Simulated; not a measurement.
# FeCu₂GeSe₄: which moments are parallel?

FeCu₂GeSe₄ in the tetragonal space group I4̄2m. Collinear spins, r²SCAN+U. Red arrows stand for moments up, blue ones for moments down; the arrows' direction in space is only a way to draw them. Other atoms are drawn small. Thin lines mark a cell that repeats in the calculation.

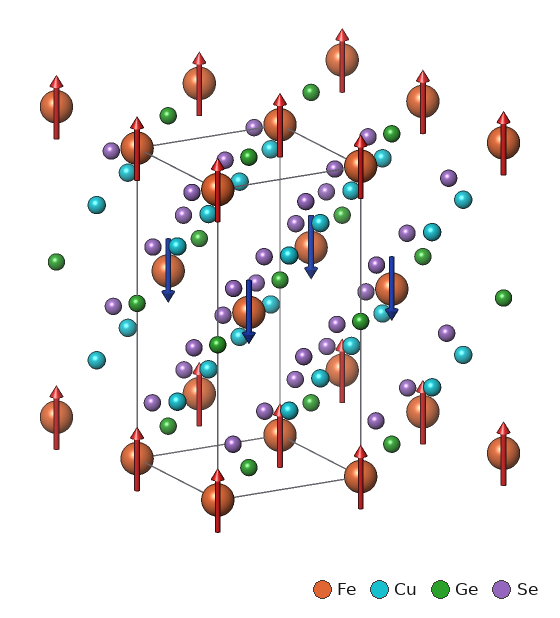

The Fe atoms carry 3.40 μB each, as the program attributes them to the atoms. Counted once each, as many moments point up as down, so the order is antiferromagnetic; the picture shows some atoms more than once. Seen from any one Fe atom, all four Fe at 5.64 Å are parallel; all eight Fe at 6.86 Å are antiparallel. Whether this order is the lowest in energy takes runs of other orders to tell.

The run (SCF, r2SCAN+U, spin-polarised, FeCu2GeSe4, 16 atoms, k-mesh 3×6×6, cutoff 500 eV) took 6 min on 4 threads of Arm Neoverse V1, shared host.
